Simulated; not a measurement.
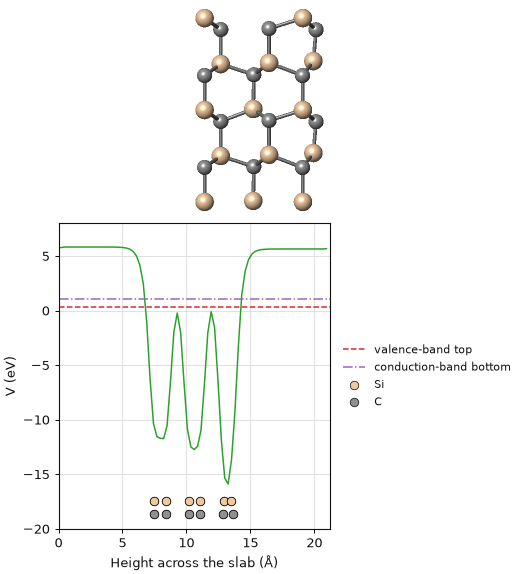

Plane-averaged electrostatic potential energy of an electron across the slab; circles at the bottom mark the heights of the atoms (positions after relaxation). The structure is drawn too.

Calculation on a (100) slab cut from SiC (P6_3mc), ended by SiC planes, 24 atoms in the cell, upper atoms moved at random (sigma 0.25 A), then relaxed; a = 6.15 Å, b = 5.05 Å, c = 21.21 Å, α = 90.00°, β = 90.00°, γ = 90.00°.

Level of theory: DFT r2SCAN, scalar-relativistic, plane waves, PAW, no spin polarisation, 5×5×1 k mesh, 500 eV cutoff, Gaussian smearing of 0.05 eV.

What are the ionisation potential and the electron affinity of the slab?

From the vacuum level at the right face the ionisation potential is 5.34 eV and the electron affinity 4.55 eV; at the left face they are 5.52 and 4.73 eV. The slab's gap, their difference before rounding, is 0.78 eV.

Do the two faces differ, and what does that say about the slab's dipole?

The vacuum levels differ by 0.18 eV, so the slab carries a dipole along its normal. Some atoms were held fixed in the relaxation, which can itself make the faces differ.

How thick are slab and vacuum?

The outermost atoms are 6.1 Å apart, which leaves 15.1 Å of vacuum in a cell 21.2 Å high.

Time and hardware: the r2SCAN relaxation behind this (24 atoms in its input) took 15 min (wall time) on 4 threads of AMD EPYC (Zen 3), with a peak memory of 2.8 GiB. Launch command: `dft run input.yaml --threads 4 --pin off --max-ram 10240MiB --backend cpu --events-out ev --progress --plain --runs-dir out`. The host was shared, so the time is rough. The program was a development build.
